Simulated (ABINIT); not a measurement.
# The band structure of MgS

Niningerite (MgS) in the cubic space group Fm3̄m, with a = 5.203 Å. These bands were taken from an LDA calculation by ABINIT (a plane-wave cutoff of 1034 eV). Dots are the computed points. Zero is the top of the valence band.

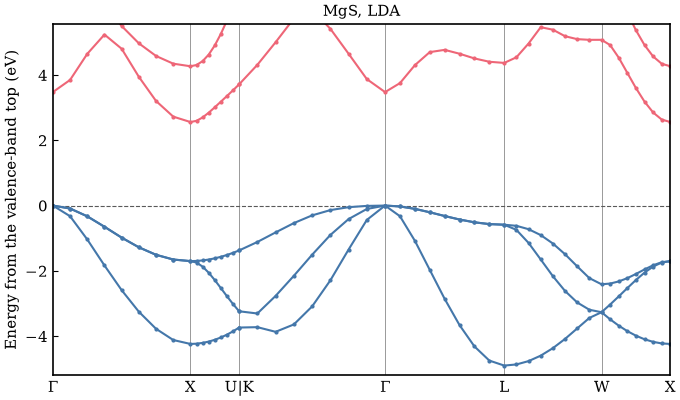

Along this path the valence-band top lies at Γ and the conduction-band bottom at X. That makes an indirect gap of 2.56 eV. Vertical transitions start at 3.48 eV, at Γ. The uppermost set of filled bands, three in number, spans 4.9 eV on these lines. Gaps from LDA tend to fall short of measured ones, often by a third or more.

Measured cost of this study's runs, whether or not they are used above (ABINIT, LDA, MgS, 2 atoms, cutoff 38 Ha), all on 4 MPI ranks of Intel Xeon Platinum 8259CL at 2.50GHz (Skylake/Cascade Lake), shared host:

| run | k-mesh | wall time |
| --- | --- | --- |
| SCF | 6×6×6 | 9.5 s |
| bands | – | 13 s |

Each time is that of one step. Some steps read the files of earlier runs, which need not all be listed here.
